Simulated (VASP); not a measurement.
# Which native defect does Sb2Pt (Geversite) form most easily?, part 3 of 6

Aim: formation energies of the vacancies and antisites of Sb2Pt (Geversite), in the two limits of its composition. The start is a cell from a database of measured crystal structures.

VASP 6.6.1, plane waves and PAW; the level of theory is named at each step.

So far. Step 2 (The host at zero pressure): The run ended after 4 ionic steps, 0.010 eV below its first step, once forces and stress met EDIFFG = -0.03. Step 3 (The perfect supercell): The host is treated as a metal, as its relaxation found a gap under 0.3 eV or none, and only the neutral defect is run.

## (4) Reference Pt

This step: PBEsol; plane waves and PAW (Pt) (VASP 6.6.1).

System of this step: Pt. It takes space group Fm-3m (No. 225, cubic). Conventional cell: a = 3.920 Å, b = 3.920 Å, c = 3.920 Å, α = 90.00°, β = 90.00°, γ = 90.00°. Nearest to Pt lie 12 Pt at 2.77 Å.

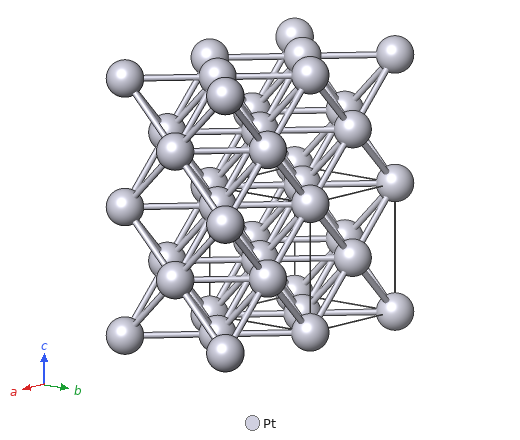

The cell of this step (platinum light grey). 2×1×2 conventional cells are drawn. Some periodic images of atoms are drawn too.

The reference for Pt is its crystal, relaxed at the cutoff of the large cell.

The input, INCAR:

```
SYSTEM = Pt
PREC = Normal
ENCUT = 300
EDIFF = 1E-05
NELM = 120
ISMEAR = 1
SIGMA = 0.1
LREAL = Auto
ALGO = Fast
GGA = PS
NBANDS = 11
LASPH = .TRUE.
LORBIT = 11
LWAVE = .FALSE.
LCHARG = .FALSE.
KPAR = 8
IBRION = 2
NSW = 25
ISIF = 3
EDIFFG = -0.02
POTIM = 0.4
```

The input, POSCAR:

```
Pt
1.0
    0.0000000000      1.9600000000      1.9600000000
    1.9600000000      0.0000000000      1.9600000000
    1.9600000000      1.9600000000      0.0000000000
Pt
1
Direct
    0.0000000000      0.0000000000      0.0000000000
```

The input, KPOINTS:

```
Automatic mesh
0
Gamma
12 12 12
0 0 0
```

The projector-augmented-wave data sets are Pt (PBE family, release 64).

Started as:

```
> mpirun -np 8 vasp_std
```

Log:

```text
[banner, memory and clock lines left out]
running    8 mpi-ranks, on    1 nodes
 distrk:  each k-point on    1 cores,    8 groups
 distr:  one band on    1 cores,    1 groups

 POSCAR found type information on POSCAR Pt
 POSCAR found :  1 types and       1 ions
|                                                                             |
|           W    W    AA    RRRRR   N    N  II  N    N   GGGG   !!!           |
|           W    W   A  A   R    R  NN   N  II  NN   N  G    G  !!!           |
|           W    W  A    A  R    R  N N  N  II  N N  N  G       !!!           |
|           W WW W  AAAAAA  RRRRR   N  N N  II  N  N N  G  GGG   !            |
|           WW  WW  A    A  R   R   N   NN  II  N   NN  G    G                |
|           W    W  A    A  R    R  N    N  II  N    N   GGGG   !!!           |
|                                                                             |
|     For optimal performance we recommend to set                             |
|       NCORE = 2 up to number-of-cores-per-socket                            |
|     NCORE specifies how many cores store one orbital (NPAR=cpu/NCORE).      |
|     This setting can greatly improve the performance of VASP for DFT.       |
|     The default, NCORE=1 might be grossly inefficient on modern             |
|     multi-core architectures or massively parallel machines. Do your        |
|     Unfortunately you need to use the default for GW and RPA                |
|     calculations (for HF NCORE is supported but not extensively tested      |
|     yet).                                                                   |
|                                                                             |

|                                                                             |
|               ----> ADVICE to this user running VASP <----                  |
|                                                                             |
|     You have a (more or less) 'small supercell' and for smaller cells       |
|     it is recommended to use the reciprocal-space projection scheme!        |
|     The real-space optimization is not efficient for small cells and it     |
|     is also less accurate ...                                               |
|     Therefore, set LREAL=.FALSE. in the INCAR file.                         |
|                                                                             |

 [... a notice as in an earlier step ...]

 LDA part: xc-table for (Slater+PW92), standard interpolation
 POSCAR, INCAR and KPOINTS ok, starting setup
 FFT: planning ... GRIDC
 FFT: planning ... GRID_SOFT
 FFT: planning ... GRID
 WAVECAR not read
 entering main loop
       N       E                     dE             d eps       ncg     rms          rms(c)
DAV:   1     0.191979539815E+02    0.19198E+02   -0.37620E+03  1904   0.512E+02
DAV:   2    -0.713986434773E+01   -0.26338E+02   -0.25492E+02  1845   0.126E+02
DAV:   3    -0.741459908128E+01   -0.27473E+00   -0.27450E+00  1838   0.119E+01
DAV:   4    -0.741564001220E+01   -0.10409E-02   -0.10409E-02  1812   0.855E-01
DAV:   5    -0.741564819081E+01   -0.81786E-05   -0.81795E-05  1851   0.695E-02    0.134E+01
RMM:   6    -0.701958808749E+01    0.39606E+00   -0.39245E-01  1584   0.525E+00    0.686E+00
RMM:   7    -0.697638778844E+01    0.43200E-01   -0.76519E-02  1584   0.247E+00    0.256E+00
RMM:   8    -0.697310383281E+01    0.32840E-02   -0.13319E-02  1584   0.943E-01    0.875E-01
RMM:   9    -0.697203005338E+01    0.10738E-02   -0.18808E-03  1584   0.357E-01    0.462E-02
RMM:  10    -0.697204842514E+01   -0.18372E-04   -0.18083E-04  1544   0.914E-02    0.376E-02
RMM:  11    -0.697204557891E+01    0.28462E-05   -0.12533E-05  1232   0.265E-02
   1 F= -.69720456E+01 E0= -.69712778E+01  d E =-.697205E+01
 curvature:   0.00 expect dE= 0.000E+00 dE for cont linesearch  0.000E+00
 trial: gam= 0.00000 g(F)=  0.281E-63 g(S)=  0.174E-02 ort = 0.000E+00 (trialstep = 0.100E+01)
 search vector abs. value=  0.174E-02
 bond charge predicted
       N       E                     dE             d eps       ncg     rms          rms(c)
DAV:   1    -0.698926724292E+01   -0.17219E-01   -0.35820E-01  1656   0.550E+00    0.965E-01
RMM:   2    -0.697177584375E+01    0.17491E-01   -0.18468E-02  1584   0.110E+00    0.355E-01
RMM:   3    -0.697097888295E+01    0.79696E-03   -0.17188E-03  1584   0.365E-01    0.197E-01
RMM:   4    -0.697107850882E+01   -0.99626E-04   -0.29510E-04  1574   0.136E-01    0.262E-02
RMM:   5    -0.697107168114E+01    0.68277E-05   -0.38527E-05  1464   0.484E-02
   2 F= -.69710717E+01 E0= -.69702655E+01  d E =0.973898E-03
 trial-energy change:    0.000974  1 .order    0.000885   -0.001736    0.003506
 step:   0.3094(harm=  0.3311)  dis= 0.00000  next Energy=    -6.972311 (dE=-0.266E-03)
 bond charge predicted
       N       E                     dE             d eps       ncg     rms          rms(c)
DAV:   1    -0.698062954765E+01   -0.95510E-02   -0.16808E-01  1692   0.380E+00    0.637E-01
RMM:   2    -0.697273170347E+01    0.78978E-02   -0.84121E-03  1584   0.744E-01    0.262E-01
RMM:   3    -0.697226047339E+01    0.47123E-03   -0.91250E-04  1584   0.266E-01    0.137E-01
RMM:   4    -0.697227930416E+01   -0.18831E-04   -0.10207E-04  1571   0.805E-02    0.841E-03
RMM:   5    -0.697228020674E+01   -0.90258E-06   -0.13687E-05  1192   0.266E-02
   3 F= -.69722802E+01 E0= -.69715009E+01  d E =-.234628E-03
 curvature:  -0.17 expect dE=-0.160E-07 dE for cont linesearch -0.160E-07
 trial: gam=-0.00741 g(F)=  0.117E-64 g(S)=  0.966E-07 ort = 0.129E-04 (trialstep = 0.862E+00)
 search vector abs. value=  0.105E-09
 reached required accuracy - stopping structural energy minimisation
```

Elapsed: 3 s, on 8 MPI ranks of AMD EPYC 9R45, shared host; peak memory 0.69 GiB.

From OUTCAR (step 4):

```text
  LATTYP: Found a face centered cubic cell.
 ALAT       =     3.9200000000

 Subroutine GETGRP returns: Found 48 space group operations
 (whereof 48 operations were pure point group operations)

The static configuration has the point symmetry O_h .

 Found     72 irreducible k-points:

   k-points           NKPTS =     72   k-points in BZ     NKDIM =     72   number of bands    NBANDS=     11

   dimension x,y,z NGX =    12 NGY =   12 NGZ =   12
   dimension x,y,z NGXF=    24 NGYF=   24 NGZF=   24

   ENCUT  =  300.0 eV  22.05 Ry    4.70 a.u.   3.91  3.91  3.91*2*pi/ulx,y,z

   NELECT =      10.0000    total number of electrons

 E-fermi :  11.2407

 k-point     1 :       0.0000    0.0000    0.0000
  band No.  band energies     occupation
    ...
      2       7.3837      2.00000
      3       7.3837      2.00000
      4       7.3837      2.00000
      5       9.5850      2.00000
      6       9.5850      2.00000
      7      25.8148      0.00000
      8      30.8047      0.00000
      9      30.8047      0.00000
     10      30.8047      0.00000
     11      36.1250      0.00000

 k-point     2 :       0.0833    0.0000    0.0000
  band No.  band energies     occupation
    ...
      2       7.2603      2.00000
      3       7.4928      2.00000
      4       7.4928      2.00000
      5       9.5255      2.00000
      6       9.5255      2.00000
      7      26.2472      0.00000
      8      29.4687      0.00000
      9      31.2366      0.00000
     10      31.2366      0.00000
     11      37.5109      0.00000

  Total       -0.0009135     -0.0009135     -0.0009135      0.0000000      0.0000000     -0.0000000
  in kB       -0.0976165     -0.0976165     -0.0976165      0.0000000      0.0000000     -0.0000000
  external PRESSURE =      -0.0976165 kB  Pullay stress =       0.0000000 kB

  energy-cutoff  :      300.00
  volume of cell :       14.99
      direct lattice vectors                 reciprocal lattice vectors
    -0.000000000  1.957134143  1.957134143    -0.255475590  0.255475590  0.255475590
     1.957134143  0.000000000  1.957134143     0.255475590 -0.255475590  0.255475590
     1.957134143  1.957134143  0.000000000     0.255475590  0.255475590 -0.255475590

 POSITION                                       TOTAL-FORCE (eV/Angst)
 -----------------------------------------------------------------------------------
      0.00000      0.00000      0.00000        -0.000000     -0.000000     -0.000000
 -----------------------------------------------------------------------------------
    total drift:                               -0.000000     -0.000000     -0.000000

  FREE ENERGIE OF THE ION-ELECTRON SYSTEM (eV)
  ---------------------------------------------------
  free  energy   TOTEN  =        -6.9722802067 eV

  energy  without entropy=       -6.9699424078  energy(sigma->0) =       -6.97150094

 total charge
# of ion       s       p       d       tot
------------------------------------------
    1        0.634   0.620   8.039   9.294

[... 1 part as in an earlier step ...]

[... 7 further parts left out ...]
```

The run keeps the 48 symmetry operations of its start, so it cannot find a distortion of lower symmetry.

Relaxation path:

```csv
step,energy less that of the first step (eV),largest force (eV/Å),pressure (GPa),volume (Å³)
1,0.0000,0.0000,-1.30,15.06
2,0.0010,0.0000,2.67,14.85
3,-0.0002,0.0000,-0.01,14.99
```

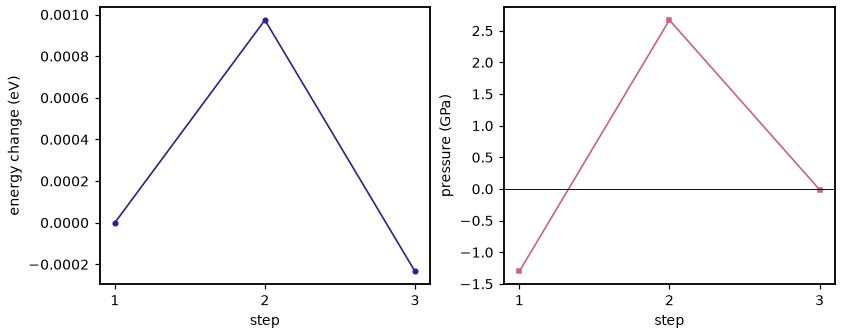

Energy and pressure along the relaxation.

```csv
"conventional cell, symmetrised",before,after,change
a (Å),3.920,3.914,-0.1 %
b (Å),3.920,3.914,-0.1 %
c (Å),3.920,3.914,-0.1 %
volume (Å³/atom),15.06,14.99,-0.4 %
```

The relaxed structure:

```xyz
1
Lattice="0.0000 1.9571 1.9571 1.9571 0.0000 1.9571 1.9571 1.9571 0.0000" Properties=species:S:1:pos:R:3 pbc="T T T"
Pt    0.0000    0.0000    0.0000
```

This step gave:

| Quantity | Value |
| --- | --- |
| electronic cycles | 21 |
| electrons | 10 |
| free energy (TOTEN) | -6.972 eV |
| energy at zero smearing | -6.972 eV |
| Fermi energy | 11.24 eV |

The run ended after 3 ionic steps, 0.000 eV below its first step, once forces and stress met EDIFFG = -0.02.

Energy at zero smearing: -6.97150 eV.

## (5) Reference Sb

This step: PBEsol; plane waves and PAW (Sb) (VASP 6.6.1).

System of this step: Sb. Symmetry: R-3m, No. 166, trigonal system. Conventional cell: a = 4.345 Å, b = 4.345 Å, c = 11.243 Å, α = 90.00°, β = 90.00°, γ = 120.00°. Sb has 3 Sb at 2.92 Å nearest.

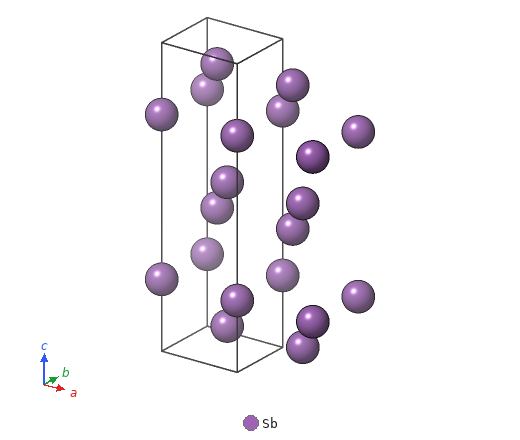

The cell of this step (antimony purple). 2×1×1 conventional cells are drawn. Some periodic images of atoms are drawn too.

The reference for Sb is its crystal, relaxed at the cutoff of the large cell.

The input, INCAR:

```
SYSTEM = Sb
PREC = Normal
ENCUT = 300
EDIFF = 1E-05
NELM = 120
ISMEAR = 0
SIGMA = 0.1
LREAL = Auto
ALGO = Fast
GGA = PS
NBANDS = 11
LORBIT = 11
LWAVE = .FALSE.
LCHARG = .FALSE.
KPAR = 8
LASPH = .TRUE.
IBRION = 2
NSW = 25
ISIF = 3
EDIFFG = -0.02
POTIM = 0.4
```

The input, POSCAR:

```
Sb
1.0
    3.9521431270     -2.1727090702      0.0000000000
    3.9521431270      2.1727090702      0.0000000000
    2.7576862078      0.0000000000      3.5686505544
Sb
2
Direct
    0.7670000000      0.7670000000      0.7670000000
    0.2330000000      0.2330000000      0.2330000000
```

The input, KPOINTS:

```
Automatic mesh
0
Gamma
8 8 8
0 0 0
```

Potentials, in the order of the species: Sb (PBE family, release 64).

Started as:

```
> mpirun -np 8 vasp_std
```

Log:

```text
[banner, memory and clock lines left out]
running    8 mpi-ranks, on    1 nodes
 distrk:  each k-point on    1 cores,    8 groups
 distr:  one band on    1 cores,    1 groups

 POSCAR found type information on POSCAR Sb
 POSCAR found :  1 types and       2 ions
 [... a notice as in an earlier step ...]

 [... a notice as in an earlier step ...]

 [... a notice as in an earlier step ...]

 LDA part: xc-table for (Slater+PW92), standard interpolation
 POSCAR, INCAR and KPOINTS ok, starting setup
 FFT: planning ... GRIDC
 FFT: planning ... GRID_SOFT
 FFT: planning ... GRID
 WAVECAR not read
 entering main loop
       N       E                     dE             d eps       ncg     rms          rms(c)
DAV:   1     0.221630267768E+02    0.22163E+02   -0.26664E+03  1430   0.457E+02
DAV:   2    -0.789164942823E+01   -0.30055E+02   -0.28983E+02  1938   0.928E+01
DAV:   3    -0.912232072334E+01   -0.12307E+01   -0.12245E+01  1718   0.206E+01
DAV:   4    -0.913189629255E+01   -0.95756E-02   -0.95749E-02  1592   0.226E+00
DAV:   5    -0.913200160790E+01   -0.10532E-03   -0.10532E-03  1649   0.243E-01    0.286E+00
RMM:   6    -0.912219976314E+01    0.98018E-02   -0.15893E-03  1430   0.277E-01    0.172E+00
RMM:   7    -0.911607606420E+01    0.61237E-02   -0.54478E-03  1430   0.510E-01    0.551E-02
RMM:   8    -0.911615850461E+01   -0.82440E-04   -0.53576E-04  1431   0.196E-01    0.198E-02
RMM:   9    -0.911617754903E+01   -0.19044E-04   -0.11258E-04  1419   0.883E-02    0.734E-03
RMM:  10    -0.911617882217E+01   -0.12731E-05   -0.20089E-05  1009   0.380E-02
   1 F= -.91161788E+01 E0= -.91155356E+01  d E =-.911618E+01
 curvature:   0.00 expect dE= 0.000E+00 dE for cont linesearch  0.000E+00
 trial: gam= 0.00000 g(F)=  0.220E-02 g(S)=  0.274E-02 ort = 0.000E+00 (trialstep = 0.100E+01)
 search vector abs. value=  0.494E-02
 bond charge predicted
       N       E                     dE             d eps       ncg     rms          rms(c)
DAV:   1    -0.912178907492E+01   -0.56115E-02   -0.10007E-01  1553   0.149E+00    0.194E-01
RMM:   2    -0.912024474926E+01    0.15443E-02   -0.19995E-03  1430   0.307E-01    0.119E-01
RMM:   3    -0.911941571475E+01    0.82903E-03   -0.14516E-03  1430   0.202E-01    0.176E-02
RMM:   4    -0.911942300207E+01   -0.72873E-05   -0.98813E-05  1430   0.731E-02
   2 F= -.91194230E+01 E0= -.91186921E+01  d E =-.324418E-02
[...]
3 F= -.91198213E+01 E0= -.91190531E+01  d E =-.364245E-02
[...]
4 F= -.91215198E+01 E0= -.91206916E+01  d E =-.169851E-02
[...]
5 F= -.91216122E+01 E0= -.91207717E+01  d E =-.179090E-02
[...]
6 F= -.91216145E+01 E0= -.91207719E+01  d E =-.179324E-02
[...]
7 F= -.91216142E+01 E0= -.91207703E+01  d E =-.179290E-02
 curvature:  -1.13 expect dE=-0.125E-03 dE for cont linesearch -0.327E-06
 ZBRENT: bracketing found
 ZBRENT: accuracy reached
 trial: gam= 0.10427 g(F)=  0.424E-05 g(S)=  0.107E-03 ort =-0.306E-04 (trialstep = 0.116E+01)
 search vector abs. value=  0.140E-03
 bond charge predicted
       N       E                     dE             d eps       ncg     rms          rms(c)
DAV:   1    -0.912173521502E+01   -0.12109E-03   -0.29712E-03  1594   0.276E-01    0.258E-02
RMM:   2    -0.912171596718E+01    0.19248E-04   -0.89953E-05  1427   0.658E-02    0.161E-02
RMM:   3    -0.912170421406E+01    0.11753E-04   -0.23604E-05  1255   0.286E-02    0.240E-03
RMM:   4    -0.912170442966E+01   -0.21561E-06   -0.21276E-06   760   0.114E-02
   8 F= -.91217044E+01 E0= -.91208707E+01  d E =-.902574E-04
 trial-energy change:   -0.000090  1 .order   -0.000090   -0.000125   -0.000054
 step:   2.0300(harm=  2.0300)  dis= 0.00097  next Energy=    -9.121724 (dE=-0.110E-03)
 reached required accuracy - stopping structural energy minimisation
```

The job ended after 8 s (8 MPI ranks; peak memory 0.92 GiB).

From OUTCAR (step 5):

```text
   k-points           NKPTS =     65   k-points in BZ     NKDIM =     65   number of bands    NBANDS=     11

   ENCUT  =  300.0 eV  22.05 Ry    4.70 a.u.   6.37  6.37  6.37*2*pi/ulx,y,z

   NELECT =      10.0000    total number of electrons

 E-fermi :   7.1753

 k-point     1 :       0.0000    0.0000    0.0000
  band No.  band energies     occupation
      1      -5.5637      2.00000
      2       2.3612      2.00000
      3       5.1807      2.00000
      4       5.3291      2.00000
      5       5.3291      2.00000
      6       9.3463      0.00000
      7       9.8976      0.00000
      8       9.8976      0.00000
      9      12.1137      0.00000
     10      12.1137      0.00000
    ...

  Total       -0.0263793      0.0110627      0.0068681      0.0000000      0.0000000     -0.0125322
  in kB       -0.7012752      0.2940933      0.1825825      0.0000000      0.0000000     -0.3331581
  external PRESSURE =      -0.0748665 kB  Pullay stress =       0.0000000 kB

 POSITION                                       TOTAL-FORCE (eV/Angst)
 -----------------------------------------------------------------------------------
      8.07488      0.00000      2.70273         0.005573      0.000000      0.001865
      2.47877      0.00000      0.82966        -0.005573     -0.000000     -0.001865
 -----------------------------------------------------------------------------------
    total drift:                               -0.000000     -0.000000     -0.000000

  FREE ENERGIE OF THE ION-ELECTRON SYSTEM (eV)
  ---------------------------------------------------
  free  energy   TOTEN  =        -9.1217044297 eV

  energy  without entropy=       -9.1200370301  energy(sigma->0) =       -9.12087073

[... 1 part as in an earlier step ...]

[... 15 further parts left out ...]
```

The run keeps the 12 symmetry operations of its start, so it cannot find a distortion of lower symmetry.

The steps of the relaxation:

```csv
step,energy less that of the first step (eV),largest force (eV/Å),pressure (GPa),volume (Å³)
1,0.0000,0.1687,-0.56,61.29
2,-0.0032,0.1478,0.09,60.52
3,-0.0036,0.1269,0.33,60.17
4,-0.0053,0.0273,0.06,60.30
5,-0.0054,0.0020,-0.02,60.33
6,-0.0054,0.0048,-0.04,60.33
7,-0.0054,0.0074,-0.05,60.34
8,-0.0055,0.0059,-0.01,60.27
```

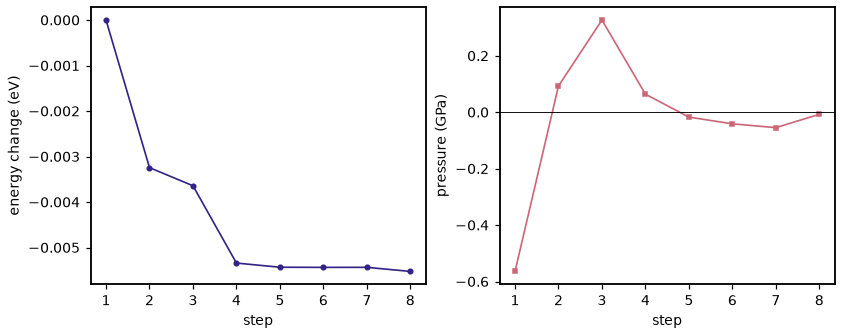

Energy and pressure along the relaxation.

```csv
"conventional cell, symmetrised",before,after,change
a (Å),4.345,4.331,-0.3 %
b (Å),4.345,4.331,-0.3 %
c (Å),11.243,11.129,-1.0 %
volume (Å³/atom),30.64,30.13,-1.7 %
```

The atoms that moved most (Å, as changes of fractional coordinates times the final cell):

```csv
atom,dx,dy,dz,length
Sb1,-0.020,0.000,-0.007,0.021
Sb2,0.020,0.000,0.007,0.021
```

The relaxed structure:

```xyz
2
Lattice="3.9147 -2.1656 -0.0082 3.9147 2.1656 -0.0082 2.7242 0.0000 3.5488" Properties=species:S:1:pos:R:3 pbc="T T T"
Sb    8.0749    0.0000    2.7027
Sb    2.4788    0.0000    0.8297
```

This step gave:

```
electronic cycles       : 32
free energy (TOTEN)     : -9.122 eV
energy at zero smearing : -9.121 eV
Fermi energy            : 7.175 eV
```

The run ended after 8 ionic steps, 0.006 eV below its first step, once forces and stress met EDIFFG = -0.02.

Energy at zero smearing: -9.12087 eV.

[end of part 3 of 6]

[Lines on the potential files, build, host, timing and source positions are cut from VASP's logs without a mark.]

[Logs are printed without paths, hosts, clocks, repeated set-up lines and the standing remarks that a program may print on its own settings, such as how far it seeks lower states.]

[Hosts, paths, dates, database ids (printed as entryN), source tags and the programs' standing remarks are cut or masked in the printed files.]

[Runs that stopped without an error message from VASP are left out.]

[In band tables of VASP the shares of atoms and orbitals are scaled to a sum of 1 inside the atoms' spheres.]
